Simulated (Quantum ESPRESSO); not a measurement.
## Band extrema and thermoelectric coefficients of K2Se

Wanted: the gap, valleys, effective masses and constant-relaxation-time transport of K2Se.

Main program and level: Quantum ESPRESSO 7.5; DFT LDA, scalar-relativistic, plane waves, GBRV ultrasoft pseudopotentials.

### Step 1. Starting point

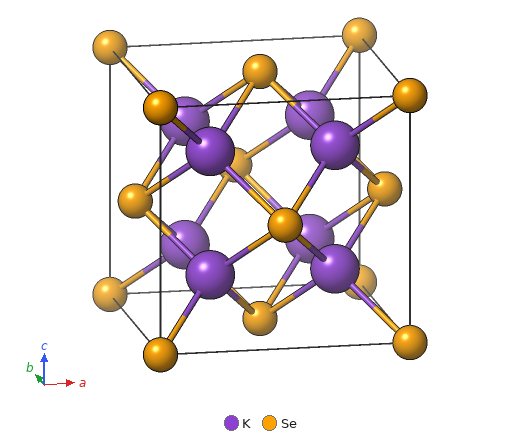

The cell as given, slightly off an axis (potassium purple, selenium orange). This picture shows the conventional cell, with its axes. Some periodic images of atoms are drawn too.

### Step 2. A first look on a coarse mesh

A coarse mesh with broad smearing shows cheaply whether there is a gap and how far the cell is from rest. The later settings follow from it.

Contents of probe.in:

```
 &control
    calculation='scf',
    prefix='x',
    outdir='./tmp',
    pseudo_dir='./pseudo',
    tprnfor=.true.,
    tstress=.true.,
    verbosity='high',
 /
 &system
    ibrav=0,
    nat=3,
    ntyp=2,
    ecutwfc=40.0,
    ecutrho=240.0,
    occupations='smearing',
    smearing='gaussian',
    degauss=0.01,
 /
 &electrons
    conv_thr=1.0d-07,
    mixing_beta=0.7,
    electron_maxstep=100,
 /
ATOMIC_SPECIES
 K      39.0983  K.upf
 Se     78.9710  Se.upf
CELL_PARAMETERS angstrom
     0.000000000    3.838000000    3.838000000
     3.838000000    0.000000000    3.838000000
     3.838000000    3.838000000    0.000000000
ATOMIC_POSITIONS crystal
 K      0.250000000   0.250000000   0.250000000
 K      0.750000000   0.750000000   0.750000000
 Se     0.000000000   0.000000000   0.000000000
K_POINTS automatic
 4 4 4 0 0 0
```

Command:

```
$ OMP_NUM_THREADS=1 mpirun -n 4 pw.x -nk 4 -in probe.in > probe.out
```

Log:

```text
[banners, grids, parts of the stress and lines that vanish by symmetry left out]
Program PWSCF v.7.5
     Message from routine setup:
     using ibrav=0 with symmetry is DISCOURAGED, use correct ibrav instead
[...]
kinetic-energy cutoff     =      40.0000  Ry
     charge density cutoff     =     240.0000  Ry
     scf convergence threshold =      1.0E-07
[...]
Exchange-correlation= SLA  PZ   NOGX NOGC
                           (   1   1   0   0   0   0   0)
[...]
48 Sym. Ops., with inversion, found
[...]
(     0          1          0      )
                  (     0          0          1      )
[...]
( -0.0000000  1.0000000  0.0000000 )
                  ( -0.0000000  0.0000000  1.0000000 )
[...]
(     1          0         -1      )
                  (     0          0         -1      )
[...]
(  0.0000000 -1.0000000  0.0000000 )
                  (  0.0000000 -0.0000000  1.0000000 )
[...]
(     0         -1          0      )
                  (     1         -1          0      )
[...]
(  0.0000000  1.0000000 -0.0000000 )
                  (  0.0000000  0.0000000 -1.0000000 )
[...]
(    -1          0          1      )
                  (    -1          1          0      )
[...]
(     0          0          1      )
                  (     0         -1          1      )
[...]
(  1.0000000 -0.0000000 -0.0000000 )
                  (  0.0000000 -1.0000000 -0.0000000 )
[...]
(    -1          1          0      )
                  (     0          1         -1      )
[...]
( -1.0000000  0.0000000 -0.0000000 )
                  ( -0.0000000  1.0000000 -0.0000000 )
[...]
number of k points=     8  Gaussian smearing, width (Ry)=  0.0100
[...]
c_bands:  2 eigenvalues not converged
[...]
End of self-consistent calculation
[...]
the Fermi energy is     3.2742 ev
!    total energy              =    -157.35886017 Ry
[...]
convergence has been achieved in   8 iterations
[...]
atom    1 type  1   force =    -0.00000000   -0.00000000    0.00000000
     atom    2 type  1   force =     0.00000000    0.00000000   -0.00000000
     atom    3 type  2   force =    -0.00000000   -0.00000000    0.00000000
[...]
Total force =     0.000000     Total SCF correction =     0.000000
[...]
total   stress  (Ry/bohr**3)                   (kbar)     P=      -22.09
[...]
XML data file, charge density, pseudopotentials, collected wavefunctions

   JOB DONE.
```

Elapsed: 4.5 s, on 4 MPI ranks of Arm Neoverse V2, shared host; peak memory 0.11 GiB.

A gap read on the k-mesh alone can miss the band edges.

Numbers from this step:

```
free energy                  : -2140.9764 eV
energy per atom              : -713.6588 eV
volume per atom              : 37.69 Å³
pressure                     : -2.209 GPa
gap on the ground-state mesh : 1.893 eV
```

The cell starts stretched (-2.2 GPa), and the mesh shows a gap of 1.89 eV.

### Step 3. Relaxation

Band edges move by tens of meV for each per cent of volume, so cell and ions are relaxed before anything is read from the bands.

Contents of relax.in:

```
 &control
    calculation='vc-relax',
    prefix='x',
    outdir='./tmp',
    pseudo_dir='./pseudo',
    tprnfor=.true.,
    tstress=.true.,
    forc_conv_thr=2.0d-05,
    etot_conv_thr=1.0d-07,
    nstep=40,
 /
 &system
    ibrav=0,
    nat=3,
    ntyp=2,
    ecutwfc=40.0,
    ecutrho=240.0,
    occupations='fixed',
    nbnd=14,
 /
 &electrons
    conv_thr=1.0d-11,
    mixing_beta=0.7,
    electron_maxstep=100,
 /
 &ions
 /
 &cell
    press_conv_thr=0.1,
 /
ATOMIC_SPECIES
 K      39.0983  K.upf
 Se     78.9710  Se.upf
CELL_PARAMETERS angstrom
     0.000000000    3.838000000    3.838000000
     3.838000000    0.000000000    3.838000000
     3.838000000    3.838000000    0.000000000
ATOMIC_POSITIONS crystal
 K      0.250000000   0.250000000   0.250000000
 K      0.750000000   0.750000000   0.750000000
 Se     0.000000000   0.000000000   0.000000000
K_POINTS automatic
 6 6 6 0 0 0
```

Command:

```
$ OMP_NUM_THREADS=1 mpirun -n 4 pw.x -nk 4 -in relax.in > relax.out
```

Log:

```text
[banners, grids, parts of the stress and lines that vanish by symmetry left out]
[banner, memory and clock lines left out]
Program PWSCF v.7.5

[...]
kinetic-energy cutoff     =      40.0000  Ry
     charge density cutoff     =     240.0000  Ry
     scf convergence threshold =      1.0E-11
[...]
energy convergence thresh.=      1.0E-07
     force convergence thresh. =      2.0E-05
     press convergence thresh. =      1.0E-01
     Exchange-correlation= SLA  PZ   NOGX NOGC
                           (   1   1   0   0   0   0   0)
[...]
48 Sym. Ops., with inversion, found
[...]
number of k points=    16
[...]
c_bands:  1 eigenvalues not converged
[...]
c_bands:  1 eigenvalues not converged
[...]
End of self-consistent calculation
[...]
highest occupied, lowest unoccupied level (ev):     2.0402    3.9347
!    total energy              =    -157.35888285 Ry
[...]
convergence has been achieved in  22 iterations
[...]
atom    1 type  1   force =    -0.00000000   -0.00000000    0.00000000
     atom    2 type  1   force =    -0.00000000    0.00000000    0.00000000
     atom    3 type  2   force =    -0.00000000   -0.00000000   -0.00000000
     Total force =     0.000000     Total SCF correction =     0.000000
[...]
total   stress  (Ry/bohr**3)                   (kbar)     P=      -22.25
[...]
number of bfgs steps    =   0
[...]
CELL_PARAMETERS (angstrom)
[...]
ATOMIC_POSITIONS (crystal)
K                0.2500000000        0.2500000000        0.2500000000
K                0.7500000000        0.7500000000        0.7500000000
Se              -0.0000000000        0.0000000000       -0.0000000000
[...]
New effective cutoffs (rho, wfc):  241.04   40.29
[...]
c_bands:  2 eigenvalues not converged
[...]
End of self-consistent calculation
[...]
highest occupied, lowest unoccupied level (ev):     2.1099    4.0268
!    total energy              =    -157.36012147 Ry
[...]
convergence has been achieved in   9 iterations
[...]
atom    1 type  1   force =     0.00000000    0.00000000   -0.00000000
     atom    2 type  1   force =     0.00000000   -0.00000000   -0.00000000
     atom    3 type  2   force =    -0.00000000   -0.00000000    0.00000000
     Total force =     0.000000     Total SCF correction =     0.000000
[...]
total   stress  (Ry/bohr**3)                   (kbar)     P=      -20.30
[...]
number of bfgs steps    =   1
[...]
WARNING: bfgs curvature condition failed, Theta= 0.884
[...]
CELL_PARAMETERS (angstrom)
[...]
ATOMIC_POSITIONS (crystal)
K                0.2500000000        0.2500000000        0.2500000000
[...]
New effective cutoffs (rho, wfc):  243.81   40.75
[...]
End of self-consistent calculation
[...]
highest occupied, lowest unoccupied level (ev):     2.2171    4.1682
!    total energy              =    -157.36174361 Ry
[...]
convergence has been achieved in  15 iterations
[...]
atom    1 type  1   force =    -0.00000000   -0.00000000    0.00000000
     atom    2 type  1   force =    -0.00000000    0.00000000   -0.00000000
     atom    3 type  2   force =    -0.00000000    0.00000000    0.00000000
     Total force =     0.000000     Total SCF correction =     0.000000
[...]
total   stress  (Ry/bohr**3)                   (kbar)     P=      -17.19
[...]
number of bfgs steps    =   2
[...]
CELL_PARAMETERS (angstrom)
[...]
ATOMIC_POSITIONS (crystal)
[...]
New effective cutoffs (rho, wfc):  248.05   41.46
[...]
c_bands:  1 eigenvalues not converged
[...]
End of self-consistent calculation
[...]
highest occupied, lowest unoccupied level (ev):     2.3841    4.3872
!    total energy              =    -157.36362837 Ry
[...]
convergence has been achieved in   9 iterations
[...]
atom    1 type  1   force =     0.00000000   -0.00000000    0.00000000
     atom    2 type  1   force =    -0.00000000    0.00000000   -0.00000000
     atom    3 type  2   force =    -0.00000000    0.00000000   -0.00000000
     Total force =     0.000000     Total SCF correction =     0.000000
[...]
total   stress  (Ry/bohr**3)                   (kbar)     P=      -12.08
[...]
number of bfgs steps    =   3
[...]
CELL_PARAMETERS (angstrom)
[...]
ATOMIC_POSITIONS (crystal)
[...]
New effective cutoffs (rho, wfc):  254.63   42.56
[...]
highest occupied, lowest unoccupied level (ev):     2.6495    4.7323
!    total energy              =    -157.36508992 Ry
[...]
convergence has been achieved in  14 iterations
[...]
atom    1 type  1   force =    -0.00000000    0.00000000    0.00000000
     atom    2 type  1   force =     0.00000000   -0.00000000    0.00000000
[...]
Total force =     0.000000     Total SCF correction =     0.000000
[...]
total   stress  (Ry/bohr**3)                   (kbar)     P=       -3.32
[...]
number of bfgs steps    =   4
[...]
CELL_PARAMETERS (angstrom)
[...]
ATOMIC_POSITIONS (crystal)
[...]
New effective cutoffs (rho, wfc):  257.10   42.97
[...]
highest occupied, lowest unoccupied level (ev):     2.7512    4.8636
!    total energy              =    -157.36519240 Ry
[...]
convergence has been achieved in  10 iterations
[...]
Total force =     0.000000     Total SCF correction =     0.000000
[...]
total   stress  (Ry/bohr**3)                   (kbar)     P=        0.24
[...]
number of bfgs steps    =   5
[...]
CELL_PARAMETERS (angstrom)
[...]
ATOMIC_POSITIONS (crystal)
[...]
New effective cutoffs (rho, wfc):  256.93   42.94
[...]
highest occupied, lowest unoccupied level (ev):     2.7442    4.8546
!    total energy              =    -157.36519295 Ry
[...]
convergence has been achieved in   8 iterations
[...]
atom    2 type  1   force =     0.00000000   -0.00000000   -0.00000000
     atom    3 type  2   force =     0.00000000    0.00000000    0.00000000
     Total force =     0.000000     Total SCF correction =     0.000000
[...]
total   stress  (Ry/bohr**3)                   (kbar)     P=       -0.00
[...]
number of bfgs steps    =   6
[...]
small trust_radius: resetting bfgs history
[...]
CELL_PARAMETERS (angstrom)
[...]
ATOMIC_POSITIONS (crystal)
[...]
New effective cutoffs (rho, wfc):  256.93   42.94
[...]
End of self-consistent calculation
[...]
highest occupied, lowest unoccupied level (ev):     2.7443    4.8546
!    total energy              =    -157.36519295 Ry
[...]
convergence has been achieved in   3 iterations
[...]
atom    1 type  1   force =     0.00000000    0.00000000    0.00000000
     atom    2 type  1   force =    -0.00000000   -0.00000000   -0.00000000
     atom    3 type  2   force =     0.00000000    0.00000000    0.00000000
     Total force =     0.000000     Total SCF correction =     0.000000
[...]
total   stress  (Ry/bohr**3)                   (kbar)     P=       -0.00
[...]
bfgs converged in   8 scf cycles and   7 bfgs steps
[...]
End of BFGS Geometry Optimization
     Final enthalpy           =    -157.3651929541 Ry
     File ./tmp/x.bfgs deleted, as requested
[...]
CELL_PARAMETERS (angstrom)
[...]
ATOMIC_POSITIONS (crystal)
[...]
K                0.7500000000        0.7500000000        0.7500000000
Se               0.0000000000       -0.0000000000        0.0000000000
[...]
Final scf calculation at the relaxed structure.
[...]
kinetic-energy cutoff     =      40.0000  Ry
     charge density cutoff     =     240.0000  Ry
     scf convergence threshold =      1.0E-13
[...]
press convergence thresh. =      1.0E-01
     Exchange-correlation= SLA  PZ   NOGX NOGC
                           (   1   1   0   0   0   0   0)
[...]
48 Sym. Ops., with inversion, found
[...]
number of k points=    16
[...]
c_bands:  1 eigenvalues not converged
[...]
c_bands:  1 eigenvalues not converged
[...]
End of self-consistent calculation
[...]
highest occupied, lowest unoccupied level (ev):     2.7446    4.8546
!    total energy              =    -157.36225845 Ry
[...]
convergence has been achieved in  21 iterations
[...]
atom    1 type  1   force =     0.00000000   -0.00000000   -0.00000000
     atom    2 type  1   force =    -0.00000000    0.00000000    0.00000000
     atom    3 type  2   force =     0.00000000   -0.00000000    0.00000000
     Total force =     0.000000     Total SCF correction =     0.000000
[...]
total   stress  (Ry/bohr**3)                   (kbar)     P=       -4.02
[...]
XML data file, charge density, pseudopotentials, collected wavefunctions
```

It took 70 s on 4 MPI ranks; peak memory 0.12 GiB.

Relaxation path:

```csv
step,energy less that of the first step (eV),largest force (eV/Å),volume (Å³)
1,0.0000,0.0000,113.07
2,-0.0169,0.0000,111.79
3,-0.0389,0.0000,109.89
4,-0.0646,0.0000,107.09
5,-0.0845,0.0000,102.97
6,-0.0858,0.0000,101.49
7,-0.0859,0.0000,101.59
8,-0.0859,0.0000,101.59
9,-0.0459,0.0000,101.59
```

| conventional cell, symmetrised | before | after | change |
| --- | --- | --- | --- |
| a (Å) | 7.676 | 7.407 | -3.5 % |
| b (Å) | 7.676 | 7.407 | -3.5 % |
| c (Å) | 7.676 | 7.407 | -3.5 % |
| volume (Å³/atom) | 37.69 | 33.86 | -10.2 % |

The relaxed structure:

```cif
data_structure
_symmetry_space_group_name_H-M 'P 1'
_symmetry_Int_Tables_number 1
_cell_length_a 5.2374
_cell_length_b 5.2374
_cell_length_c 5.2374
_cell_angle_alpha 60.000
_cell_angle_beta 60.000
_cell_angle_gamma 60.000
_cell_volume 101.59
loop_
_atom_site_label
_atom_site_type_symbol
_atom_site_fract_x
_atom_site_fract_y
_atom_site_fract_z
_atom_site_occupancy
K1 K 0.25000 0.25000 0.25000 1
K2 K 0.75000 0.75000 0.75000 1
Se3 Se 0.00000 0.00000 0.00000 1
```

This step gave:

| Quantity | Value |
| --- | --- |
| free energy | -2141.0226 eV |
| energy per atom | -713.6742 eV |
| volume per atom | 33.86 Å³ |
| pressure | -0.4020 GPa |
| gap on the ground-state mesh | 2.110 eV |

The cell shrank by 10.2 % in volume.

(Continued in part 2 of 4.)

[Launcher and loader lines and one remark on files are left out of these logs.]

[Logs are printed without paths, hosts, clocks, repeated set-up lines and the standing remarks that a program may print on its own settings, such as how far it seeks lower states.]

[Hosts, paths, dates, database ids (printed as entryN), source tags and the programs' standing remarks are cut or masked in the printed files.]
